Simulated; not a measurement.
# Single-point calculation, with input and output: CH$_{7}$OSi (charge +1)

- system: CH$_{7}$OSi, charge +1
- method: RHF-CCSD(T), frozen core/def2-TZVPP

The geometry comes from this level: PBE0-D4/def2-TZVP.

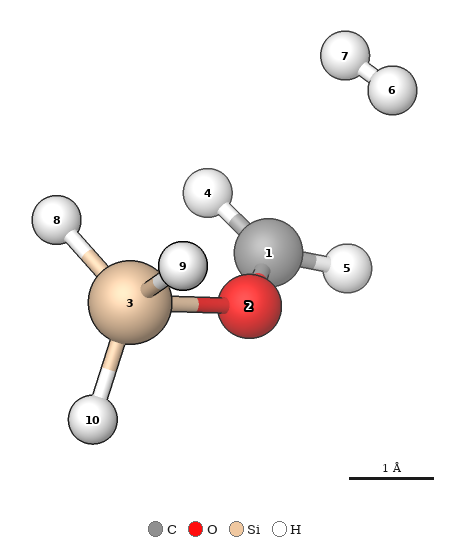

*The structure as given in the input (ball-and-stick view, seen at a tilt; atoms are numbered from 1 in the order of the input).*

### Results in brief

```tsv
quantity	value
outcome	converged
total energy	−11050.5316 eV
mean-field energy	−11034.4363 eV
CCSD correlation	−15.5737 eV
(T) correction	−0.5216 eV
T1 diagnostic	0.016
SCF solution under orbital rotations	stable
hardware	2 threads of Arm Neoverse V1, 23 GiB of memory available, shared host
wall time	65 s (CPU time 2.1 min)
peak memory	2.5 GiB
```

### Input file
```yaml
crystal:
  periodic: [false, false, false]
  atoms:
    - {symbol: C, position_ang: [-0.578402, 0.437830, -0.887167]}
    - {symbol: O, position_ang: [0.463222, 0.380746, -0.235872]}
    - {symbol: Si, position_ang: [1.072265, -0.910120, 0.864659]}
    - {symbol: H, position_ang: [-1.301459, -0.385039, -0.881012]}
    - {symbol: H, position_ang: [-0.752975, 1.326037, -1.498623]}
    - {symbol: H, position_ang: [-2.131871, 1.841265, 0.625900]}
    - {symbol: H, position_ang: [-2.549893, 1.217951, 0.608579]}
    - {symbol: H, position_ang: [0.015232, -1.935300, 0.769717]}
    - {symbol: H, position_ang: [1.143542, -0.178697, 2.137591]}
    - {symbol: H, position_ang: [2.352351, -1.244449, 0.225048]}
basis:
  gaussian: {orbitals: def2-TZVPP}
total_charge: 1
correlation: {method: ccsd_t}
```

Launch command:
```bash
dft run in.yaml --threads 2 --pin off --events-out ev --progress --plain --max-ram 4352MiB
```

### The program's output
```
Functional definition: HF
  name "HF"
  cite "Fock, Z. Phys. 61, 126 (1930) doi:10.1007/BF01340294"
  parent pbe
  exchange = exact_x
  correlation = 0
1159 factors; integrals over basis functions are off by at most 9.2e-4 eV
mean field evaluation 1: about -11030.0866 eV, gradient 4.6e1 eV
mean field evaluation 2: about -11030.2920 eV, gradient 4.6e1 eV
mean field evaluation 4: about -11034.3803 eV, gradient 3.8e0 eV
mean field evaluation 8: about -11034.4362 eV, gradient 1.5e-1 eV
mean field evaluation 16: about -11032.4173 eV, gradient 3.3e1 eV
mean field -11034.43631774 eV, -405.5080552675 hartree, gradient 2.7e-6 eV, S^2 0.000000; 0 other end points of the search recorded, 0 dependent functions left out
7 core orbitals not correlated: weight in the atoms' cores, before any rotation towards them, 1.000 or more for the frozen orbitals, at most 0.000 for the correlated occupied ones
reference -11034.43631774 eV, -405.5080552675 hartree; 10, 10 occupied and 185, 185 virtual orbitals, 1159 factors
second order -14.42121839 eV of doubles, -0.00000000 eV of singles
cycle   1  -14.97693914 eV  change   -5.6e-1 eV  update   9.9e-2
cycle   2  -15.45673588 eV  change   -4.8e-1 eV  update   3.1e-2
cycle   3  -15.58750498 eV  change   -1.3e-1 eV  update   1.9e-2
cycle   4  -15.57145238 eV  change    1.6e-2 eV  update   5.7e-3
cycle   5  -15.57349537 eV  change   -2.0e-3 eV  update   2.6e-3
cycle   6  -15.57396862 eV  change   -4.7e-4 eV  update   6.6e-4
cycle   7  -15.57371269 eV  change    2.6e-4 eV  update   2.6e-4
cycle   8  -15.57370436 eV  change    8.3e-6 eV  update   7.6e-5
cycle   9  -15.57373626 eV  change   -3.2e-5 eV  update   2.6e-5
cycle  10  -15.57372411 eV  change    1.2e-5 eV  update   1.0e-5
```

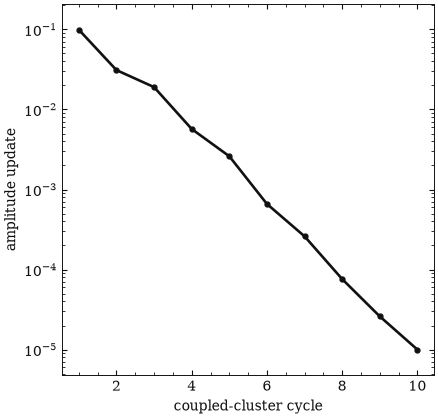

*Convergence of the coupled-cluster equations: amplitude update against the coupled-cluster cycle.*

The residual falls at every step.

```
perturbative correction -0.52156668 eV, -0.0191672219 hartree
Total energy: -11050.53160853 eV, -406.0995462940 hartree
```
